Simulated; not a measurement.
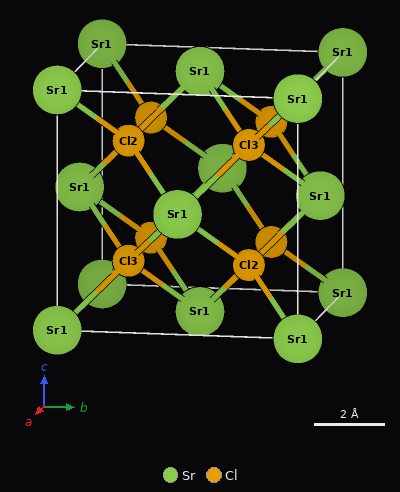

The input geometry (ball-and-stick view of the cell 4 times as large as that of the calculation, set on its symmetry axes, seen slightly off an axis; atoms are numbered from 1 in the order of the input). Near neighbours in the crystal (not all of them lie inside the picture): Sr has 8 Cl at 3.05 Å; Cl has 4 Sr at 3.05 Å.

**Geometry relaxation of SrCl$_{2}$**

System: SrCl$_{2}$ (Fm-3m, 3 atoms in the cell).
Method: DFT PBE+D3(BJ), scalar-relativistic, plane waves, PAW, no spin polarisation.

The structure derives from an entry of the Crystallography Open Database. Figures and captions count atoms from 1; the log counts them from 0 in places.

### Input file
```yaml
crystal:
  lattice:
    - [0.0, 3.5192138339, 3.5192138339]
    - [3.5192138339, 0.0, 3.5192138339]
    - [3.5192138339, 3.5192138339, 0.0]
  atoms:
    - { symbol: Sr, position: [0.0, 0.0, 0.0] }
    - { symbol: Cl, position: [0.25, 0.25, 0.25] }
    - { symbol: Cl, position: [0.75, 0.75, 0.75] }
basis:
  ecutwfc: 420
kpoints:
  mp_grid: { grid: [6, 6, 6] }
hamiltonian:
  xc: pbe
  dispersion: d3bj
scf:
  occupations: { method: gaussian, width: 0.02 }
output:
  forces: true
  stress: true
  eigenvalues: true
  write_density: true
  write_potential: true
  elf: true
  volumetric_format: npy
relax:
  adjacent_minimum: "off"
  f_tol: 0.005
  max_steps: 50
  cell: { stress_tol: 0.05 }
```

Run as:
```bash
dft run input.yaml --threads 2 --pin off --max-ram 5120MiB --backend cpu --events-out ev --progress --plain --runs-dir out
```

### Log
```
Engine: dft, x86_64-unknown-linux-gnu
Pseudopotentials: kind: paw
Pseudopotential: Sr, paw, valence charge 10, recommended cutoff 420 eV (normal), Sr.paw
Pseudopotential: Cl, paw, valence charge 7, recommended cutoff 420 eV (normal), Cl.paw
Functional definition: PBE
  parameter kappa = 0.804
  parameter beta = 0.06672455060314922
  exchange = pbe_x(kappa = kappa, mu = beta*pi^2/3)
  correlation = pbe_c(beta = beta)
Crystal: 3 atoms, lattice volume = 87.170 Å³
Basis set: ecut = 420 eV, 1687 PW (Γ), exchange–correlation on 72×72×72 points (8 copies of the dense FFT grid, shifted against one another)
Bands: 16, of which v1, the nominal top of the filled ones, is band 12 counted from 1 (11 counted from 0)
Symmetry: 48 space group operations
Space group: Fm-3m (ITA 225), of the structure as read, at distance tolerance 4.4e-5 Å
k-points: 16 of 216
Non-local potential: Sr, projectors of the file, l = 0: 3, l = 1: 2, l = 2: 2
Non-local potential: Cl, projectors of the file, l = 0: 2, l = 1: 2, l = 2: 2
PAW form: soft (Blöchl's): semilocal exchange-correlation on the pseudo side does not see the compensation charge
PAW one-centre angular grid: Sr, 110 points (default); XC on 64 Gauss nodes
PAW one-centre angular grid: Cl, 110 points (default); XC on 64 Gauss nodes
Initial density: superposition of atomic densities (neutral atoms: chi_scale 0, normalization atom), corrected by the library's trained network
Initial wavefunctions: pseudopotential atomic-orbital guess
Functional: x = pbe(κ = 0.804, μ = 0.2195149727645171), c = pbe(β = 0.06672455060314922)
SCF iter   1: F=—  HF=-5711.377445 eV  |F-HF|=—  |Δ(HF+E_count)|=         —  Δρ=3.41e-4  dr2=6.22e-5  ethr=1.77e-3  ⟨swp⟩=9.9  Hψ=1887  notcnv=0
preconditioner: auto → none  [insulator: Δε(μ)=5.240 eV  Ē_g=14.011 eV  σ=0.020 eV  W_gap=1.00  n_scr=14 (ndim 8)  ℏωp=18.7 eV  f_vac=0.095  D(μ)=0.00/eV (n_scr^D=0)  ε∞_Penn≈2.8]
SCF iter   2: F=—  HF=-5711.378544 eV  |F-HF|=—  |Δ(HF+E_count)|=   1.10e-3  Δρ=1.74e-4  dr2=1.11e-5  ethr=2.59e-7  ⟨swp⟩=3.4  Hψ=872  notcnv=0
SCF iter   3: F=—  HF=-5711.378576 eV  |F-HF|=—  |Δ(HF+E_count)|=   3.19e-5  Δρ=9.07e-5  dr2=2.43e-6  ethr=4.64e-8  ⟨swp⟩=2.1  Hψ=389  notcnv=0
iter 4 did not close the SCF: its close was put off for the readings that it lacked (scf_convergence_deferred on its scf_iter line)
SCF iter   4: F=-5711.378602 eV  HF=-5711.378602 eV  |F-HF|=1.73e-7  |Δ(HF+E_count)|=   2.63e-5  Δρ=1.19e-5  dr2=8.18e-8  ethr=1.01e-8  ⟨swp⟩=2.0  Hψ=478  notcnv=0
iter 5 did not close the SCF: its close was put off for the readings that it lacked (scf_convergence_deferred on its scf_iter line)
SCF iter   5: F=-5711.378602 eV  HF=-5711.378602 eV  |F-HF|=1.24e-8  |Δ(HF+E_count)|=   1.87e-7  Δρ=6.91e-6  dr2=2.83e-8  ethr=3.41e-10  ⟨swp⟩=2.4  Hψ=379  notcnv=0
SCF iter   6: F=-5711.378602 eV  HF=-5711.378602 eV  |F-HF|=5.51e-10  |Δ(HF+E_count)|=   2.03e-8  Δρ=1.84e-6  dr2=2.01e-9  ethr=1.18e-10  ⟨swp⟩=6.6  Hψ=1710  notcnv=0
SCF 1 converged in 6 iterations: F = -5711.378602 eV  dr2 = 2.01e-9
  greatest PAW one-centre occupation: 0.986 electrons in one spin orbital (limit 2), on the Sr atom at site 0 (counted from 0), in its partial waves of l = 0
relax step   1: F+E_penalty+E_count = -5711.37860213 eV  Δ(F+E_penalty+E_count) = +0.000e0 eV  max|allowed force component| = 1.735e-18 eV/Å  Δτ_max = 0.0000 Å  P = -1.187 GPa  Ω = 87.170 Å³  (6 SCF iters, dr2 threshold 1.00e-7 eV, accepted)
Crystal: 3 atoms, lattice volume = 84.388 Å³
Basis set: ecut = 420 eV, 1639 PW (Γ), exchange–correlation on 72×72×72 points (8 copies of the dense FFT grid, shifted against one another)
Initial density: handed on by an earlier stage of this run
Initial wavefunctions: those handed on with the density
iter 1 solved again at ethr=1.33e-5 eV; its pass at ethr=3.10e-3 eV (dr2=3.20e-3 eV) is discarded
SCF iter   1: F=—  HF=-5711.391269 eV  |F-HF|=—  |Δ(HF+E_count)|=         —  Δρ=1.16e-3  dr2=3.32e-3  ethr=1.33e-5  ⟨swp⟩=1.6  Hψ=1784  notcnv=0
preconditioner: auto → none  [insulator: Δε(μ)=5.328 eV  Ē_g=14.075 eV  σ=0.020 eV  W_gap=1.00  n_scr=14 (ndim 8)  ℏωp=19.0 eV  f_vac=0.084  D(μ)=0.00/eV (n_scr^D=0)  ε∞_Penn≈2.8]
SCF iter   2: F=—  HF=-5711.390044 eV  |F-HF|=—  |Δ(HF+E_count)|=   1.22e-3  Δρ=5.86e-4  dr2=3.96e-4  ethr=1.33e-5  ⟨swp⟩=2.9  Hψ=532  notcnv=0
SCF iter   3: F=—  HF=-5711.389989 eV  |F-HF|=—  |Δ(HF+E_count)|=   5.49e-5  Δρ=1.91e-4  dr2=3.83e-5  ethr=1.65e-6  ⟨swp⟩=2.1  Hψ=365  notcnv=0
SCF iter   4: F=—  HF=-5711.390026 eV  |F-HF|=—  |Δ(HF+E_count)|=   3.71e-5  Δρ=4.23e-5  dr2=1.29e-6  ethr=1.60e-7  ⟨swp⟩=2.5  Hψ=427  notcnv=0
SCF iter   5: F=-5711.390027 eV  HF=-5711.390027 eV  |F-HF|=7.51e-8  |Δ(HF+E_count)|=   1.06e-6  Δρ=1.04e-5  dr2=4.93e-8  ethr=1.25e-9  ⟨swp⟩=12.1  Hψ=2263  notcnv=0
SCF 2 converged in 5 iterations: F = -5711.390027 eV  dr2 = 4.93e-8
relax step   2: F+E_penalty+E_count = -5711.39002715 eV  Δ(F+E_penalty+E_count) = -1.143e-2 eV  max|allowed force component| = 1.426e-17 eV/Å  Δτ_max = 0.0000 Å  P = -0.092 GPa  Ω = 84.388 Å³  energy of the carried Pulay correction = +3.301e-5 eV  (5 SCF iters, dr2 threshold 3.00e-7 eV, accepted)
Crystal: 3 atoms, lattice volume = 84.162 Å³
iter 1 solved again at ethr=1.03e-7 eV; its pass at ethr=3.10e-3 eV (dr2=2.47e-5 eV) is discarded
SCF iter   1: F=—  HF=-5711.390078 eV  |F-HF|=—  |Δ(HF+E_count)|=         —  Δρ=9.37e-5  dr2=2.24e-5  ethr=1.03e-7  ⟨swp⟩=2.0  Hψ=1725  notcnv=0
preconditioner: auto → none  [insulator: Δε(μ)=5.374 eV  Ē_g=14.102 eV  σ=0.020 eV  W_gap=1.00  n_scr=14 (ndim 8)  ℏωp=19.0 eV  f_vac=0.093  D(μ)=0.00/eV (n_scr^D=0)  ε∞_Penn≈2.8]
SCF iter   2: F=—  HF=-5711.390091 eV  |F-HF|=—  |Δ(HF+E_count)|=   1.29e-5  Δρ=4.71e-5  dr2=2.80e-6  ethr=9.34e-8  ⟨swp⟩=2.1  Hψ=416  notcnv=0
SCF iter   3: F=—  HF=-5711.390091 eV  |F-HF|=—  |Δ(HF+E_count)|=   1.59e-7  Δρ=1.60e-5  dr2=2.63e-7  ethr=1.17e-8  ⟨swp⟩=2.1  Hψ=357  notcnv=0
SCF iter   4: F=-5711.390091 eV  HF=-5711.390091 eV  |F-HF|=7.81e-9  |Δ(HF+E_count)|=   8.34e-8  Δρ=3.96e-6  dr2=1.11e-8  ethr=8.82e-11  ⟨swp⟩=8.3  Hψ=2081  notcnv=0
SCF 3 converged in 4 iterations: F = -5711.390091 eV  dr2 = 1.11e-8
relax step   3: F+E_penalty+E_count = -5711.39009129 eV  Δ(F+E_penalty+E_count) = -6.413e-5 eV  max|allowed force component| = 5.975e-18 eV/Å  Δτ_max = 0.0000 Å  P = +0.006 GPa  Ω = 84.162 Å³  energy of the carried Pulay correction = +3.573e-5 eV  (4 SCF iters, dr2 threshold 2.12e-8 eV, accepted)
Initial wavefunctions: pseudopotential atomic-orbital guess (no wavefunctions were taken with the density)
iter 1 solved again at ethr=4.76e-8 eV; its pass at ethr=3.10e-3 eV (dr2=1.14e-5 eV) is discarded
SCF iter   1: F=—  HF=-5711.390042 eV  |F-HF|=—  |Δ(HF+E_count)|=         —  Δρ=1.10e-5  dr2=2.02e-8  ethr=4.76e-8  ⟨swp⟩=4.5  Hψ=2914  notcnv=0
preconditioner: auto → none  [insulator: Δε(μ)=5.377 eV  Ē_g=14.104 eV  σ=0.020 eV  W_gap=1.00  n_scr=14 (ndim 8)  ℏωp=19.0 eV  f_vac=0.093  D(μ)=0.00/eV (n_scr^D=0)  ε∞_Penn≈2.8]
SCF iter   2: F=—  HF=-5711.390061 eV  |F-HF|=—  |Δ(HF+E_count)|=   1.94e-5  Δρ=5.10e-6  dr2=4.02e-9  ethr=8.41e-11  ⟨swp⟩=2.8  Hψ=514  notcnv=0
SCF iter   3: F=—  HF=-5711.390061 eV  |F-HF|=—  |Δ(HF+E_count)|=   1.46e-8  Δρ=7.27e-7  dr2=1.53e-10  ethr=1.68e-11  ⟨swp⟩=2.4  Hψ=415  notcnv=0
SCF iter   4: F=-5711.390061 eV  HF=-5711.390061 eV  |F-HF|=1.55e-11  |Δ(HF+E_count)|=  3.10e-10  Δρ=1.19e-7  dr2=6.08e-12  ethr=1.00e-12  ⟨swp⟩=7.7  Hψ=1477  notcnv=0
SCF 4 converged in 4 iterations: F = -5711.390061 eV  dr2 = 6.08e-12
relax step   4: F+E_penalty+E_count = -5711.39006137 eV  Δ(F+E_penalty+E_count) = +2.992e-5 eV  max|allowed force component| = 7.614e-18 eV/Å  Δτ_max = 0.0000 Å  P = +0.005 GPa  Ω = 84.162 Å³  stress off target by 4.94e-3 GPa  SCF on the basis re-selected at this cell (its energy is not comparable with the rows above)  (4 SCF iters)
```

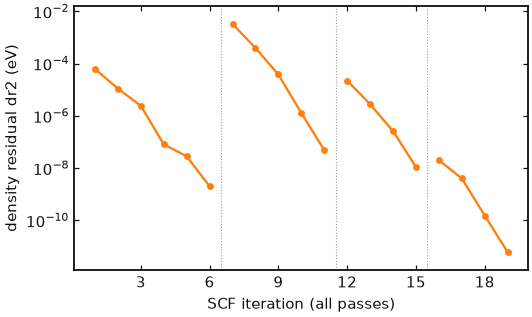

Convergence of the self-consistent field: density residual dr2 against the SCF iteration. The dotted lines part the SCF passes of the relaxation: geometry steps, rejected trials and re-solves on a re-selected basis. The passes take 6, 5, 4 and 4 iterations.

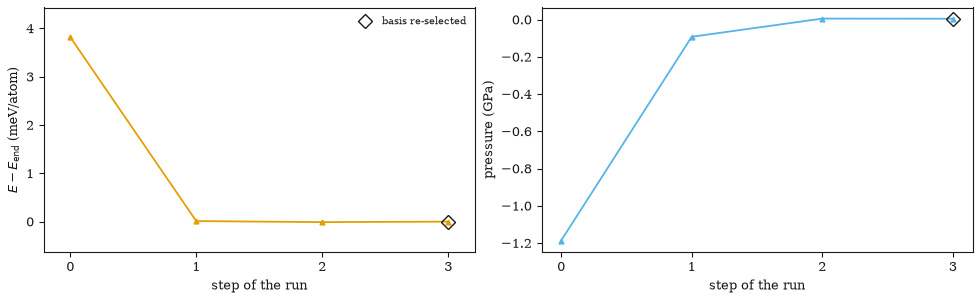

Progress of the relaxation, step by step (the first geometry is step 0 here and step 1 in the log).

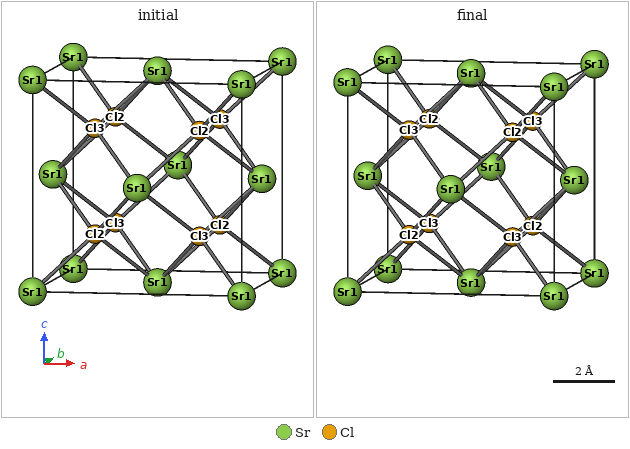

Before (left) and after (right) the relaxation, at one scale (ball-and-stick view of the cell 4 times as large as that of the calculation, set on its symmetry axes, seen slightly off an axis). The atoms keep their places relative to the cell (all moves are under 0.005 Å). The drawn cell changes as follows: a = b = c 7.038 → 6.957 Å (−1.2 %); the volume changes by −3.5 %. Among the contacts that change: Sr1–Cl2 3.048 → 3.012 Å. The space group stays Fm-3m (No. 225). Over 2 geometry steps the energy falls by 3.8 meV per atom. All forces vanish by symmetry, so only the cell relaxes. The pressure goes from −1.19 to 0.00 GPa. A last SCF at the same geometry on a re-selected plane-wave basis shifts the energy by +0.0 meV per atom. (Atoms are counted from 1 in the order of the input.)

```
basis re-selected at this cell: Δ(F+E_penalty+E_count) = +2.992e-5 eV, ΔP = -0.001 GPa vs the last step (what re-selecting the basis moved, of the pressure what is left beyond the Pulay correction that the steps carried, after the strain that the cell walked since its last selection, with what the two solves' SCF thresholds leave and, on support functions, any second-order correction that the steps lacked; it is no measure of the basis error at this ecutwfc). This SCF's stress stands 4.94e-3 GPa from its target on what of the cell is left free (relax.cell.stress_tol is 5.00e-2 GPa) and its largest allowed force component is 7.61e-18 eV/Å (relax.f_tol is 5.00e-3 eV/Å): within both
SCF converged after 4 iterations
Free energy (F): -5711.390061 eV
Harris-Foulkes:  -5711.390061 eV  (|F-HF|=1.55e-11)
Internal energy: -5711.390061 eV  (E = F + TS)
E sigma→0 (E₀):  -5711.390061 eV
Fermi energy:    5.870343 eV
--- Per-component energies (eV) ---
  E_band       = -145.041765
  E_kinetic    = 568.941636
  E_local      = -1176.839831  (includes V_loc(G=0)·N_el)
  E_nonlocal   = 258.853140
  E_hartree    = 323.373266
  E_xc         = -389.200501
  E_vxc        = -408.191116  (∫ρ·V_xc dr)
  E_paw        = -4013.371505  (= ΣΔE_a)
  E_vpaw       = -34.552336  (= ΣTr[D̂ρ^β])
  E_aug_tail   = 0.000180  (compensation charges beyond the density's cutoff)
  E_ewald      = -1282.475941
  E_disp       = -0.670505  (pairwise vdW)
  E_smearing   = -0.000000  (= −TS)
  E_closure    = -0.000000  (closes the sum)
  Σ components = -5711.390061   (vs F -5711.390061, Δ=0.00e0)
--- Forces (eV/Å), atoms counted from 1 ---
  atom   1  Sr    -0.00000000    -0.00000000    -0.00000000
  atom   2  Cl     0.00000000    -0.00000000     0.00000000
  atom   3  Cl    -0.00000000     0.00000000    -0.00000000
  max |Σ_I F_I| component: 1.16e-18 eV/Å
--- Stress (GPa, compression-positive) ---
        0.004940      -0.000000      -0.000000
       -0.000000       0.004940      -0.000000
       -0.000000      -0.000000       0.004940
  P = ⅓ Tr σ = 0.0049 GPa (0.049 kbar)
--- Band table (eV; the first three rows and the last of 16) ---
  k-point 0: bands = ["-29.6119", "-11.6111", "-11.6111", "-11.6111", "-10.1444", "-9.2785", "1.0337", "1.0337", "1.0337", "2.8442", "2.8442", "2.8442", "8.5589", "9.2814", "9.2814", "12.1677"]
  k-point 1: bands = ["-29.6110", "-11.7083", "-11.6148", "-11.6148", "-9.9839", "-9.3358", "1.1363", "1.1363", "1.2223", "2.5311", "2.6936", "2.6936", "9.1530", "9.4941", "9.4941", "11.2007"]
  k-point 2: bands = ["-29.6093", "-11.8582", "-11.6221", "-11.6221", "-9.7652", "-9.3831", "1.3950", "1.3950", "1.5809", "2.0069", "2.3605", "2.3605", "9.8228", "9.8228", "10.0404", "11.2283"]
  k-point 15: bands = ["-29.6074", "-11.9088", "-11.7399", "-11.6463", "-9.5182", "-9.3991", "0.5764", "1.0666", "1.6117", "2.3460", "2.8393", "3.1106", "9.1523", "10.3191", "10.4678", "10.6385"]
--- Relaxed structure (3 steps of the walk, 3 accepted, 1 SCFs on fresh bases) ---
  F+E_penalty+E_count = -5711.39006137 eV   max|allowed force component| = 7.614e-18 eV/Å   (the final SCF, on the basis selected at the relaxed cell)
  cell:  # Å, volume = 84.1623 Å³
    - [6.846906169203448e-35, 3.4782633635392046, 3.478263363539205]
    - [3.4782633635392046, 5.413832784951566e-35, 3.478263363539205]
    - [3.4782633635392046, 3.4782633635392046, -3.98075940069968e-35]
  atoms:
    - { symbol: Sr, position: [2.1453407575126487e-34, -1.4755155874300903e-34, -1.7206430964815797e-34] }
    - { symbol: Cl, position: [0.25, 0.25, 0.25] }
    - { symbol: Cl, position: [0.7499999999999999, 0.7499999999999999, 0.7500000000000001] }
```

### Trajectory as extended XYZ (Å, eV, eV/Å), 4 frames, from step=1 to step=4
```
3
Lattice="0.0000 3.5192 3.5192 3.5192 0.0000 3.5192 3.5192 3.5192 0.0000" Properties=species:S:1:pos:R:3:forces:R:3 step=1 energy=-5711.37860 pressure_GPa=-1.19
Sr    0.0000    0.0000    0.0000    0.0000   0.0000   0.0000
Cl    1.7596    1.7596    1.7596    0.0000   0.0000   0.0000
Cl    5.2788    5.2788    5.2788    0.0000   0.0000   0.0000
3
Lattice="0.0000 3.4814 3.4814 3.4814 0.0000 3.4814 3.4814 3.4814 0.0000" Properties=species:S:1:pos:R:3:forces:R:3 step=2 energy=-5711.39003 pressure_GPa=-0.09
Sr    0.0000    0.0000    0.0000    0.0000   0.0000   0.0000
Cl    1.7407    1.7407    1.7407    0.0000   0.0000   0.0000
Cl    5.2221    5.2221    5.2221    0.0000   0.0000   0.0000
3
Lattice="0.0000 3.4783 3.4783 3.4783 0.0000 3.4783 3.4783 3.4783 0.0000" Properties=species:S:1:pos:R:3:forces:R:3 step=3 energy=-5711.39009 pressure_GPa=0.01
Sr    0.0000    0.0000    0.0000    0.0000   0.0000   0.0000
Cl    1.7391    1.7391    1.7391    0.0000   0.0000   0.0000
Cl    5.2174    5.2174    5.2174    0.0000   0.0000   0.0000
3
Lattice="0.0000 3.4783 3.4783 3.4783 0.0000 3.4783 3.4783 3.4783 0.0000" Properties=species:S:1:pos:R:3:forces:R:3 step=4 energy=-5711.39006 pressure_GPa=0.00
Sr    0.0000    0.0000    0.0000    0.0000   0.0000   0.0000
Cl    1.7391    1.7391    1.7391    0.0000   0.0000   0.0000
Cl    5.2174    5.2174    5.2174    0.0000   0.0000   0.0000
```

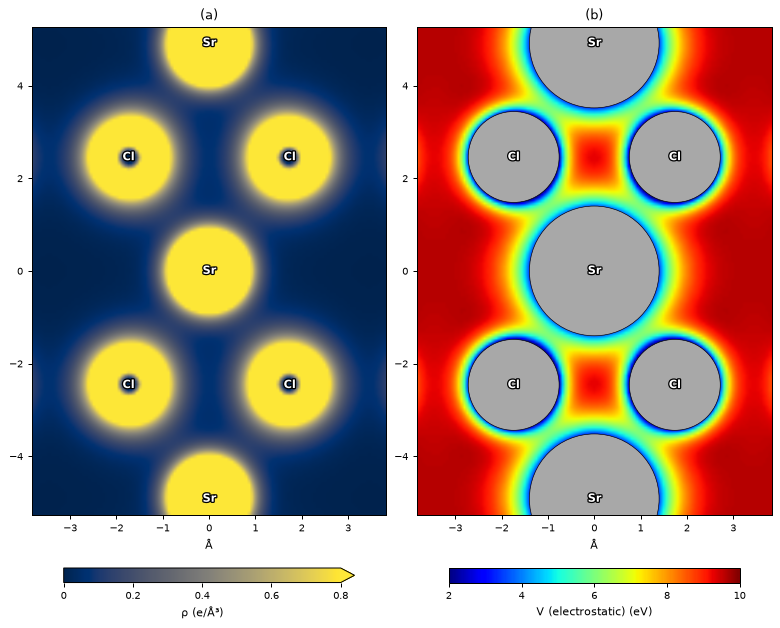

(a) valence electron density; (b) electrostatic potential (local pseudopotential plus Hartree) felt by an electron on the (011) plane of the conventional cell. Grey discs, where drawn, cover atomic cores. The section cuts through Sr and Cl sites. Sr–Cl (3.01 Å): ρ at the midpoint is about 0.14 e/Å³. Away from the nuclei the density in this plane falls to 0.003 e/Å³ at its lowest. Outside the cores the potential energy rises away from the atoms and is highest about 1.9 Å from the nearest atoms; outside the discs it spans about 8 eV, and its zero is arbitrary. The fields are those of the smooth PAW valence density.

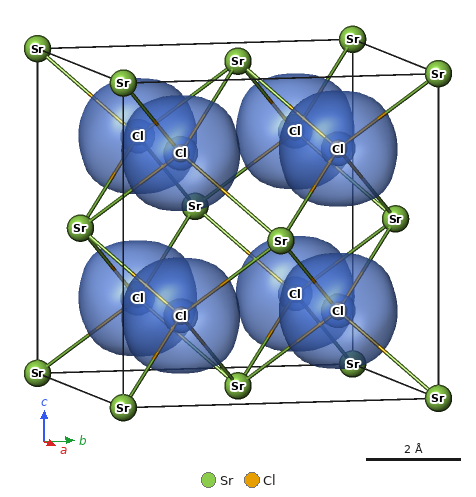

Isosurface of the electron localisation function at 0.65 (blue), seen slightly off an axis. Core shells and regions of very low density are left out. Sticks mark near contacts. The outline is the cell set on symmetry axes. Values along the shortest contacts: Sr–Cl (3.01 Å): the ELF peaks at about 0.90 in the valence shell of Cl, 0.8 Å from its nucleus, and drops to about 0.05 between the two atoms (two separate closed shells).

### Results in brief

```csv
quantity,value
outcome,converged
space group (tolerance 0.01 Å),Fm-3m (225)
electrons treated,24
free energy,−5711.3901 eV
Fermi energy,5.870 eV
gap on the k-point mesh,5.38 eV
pressure,0.00 GPa
final volume,84.16 Å³
largest force (length of the vector) at the end,under 0.001 eV/Å
final cell,"a = 4.919 Å, b = 4.919 Å, c = 4.919 Å, α = 60.00°, β = 60.00°, γ = 60.00°"
hardware,"2 threads of an x86-64 CPU, shared host"
wall time,3.2 s (CPU time 5.8 s)
peak memory,0.43 GiB
```
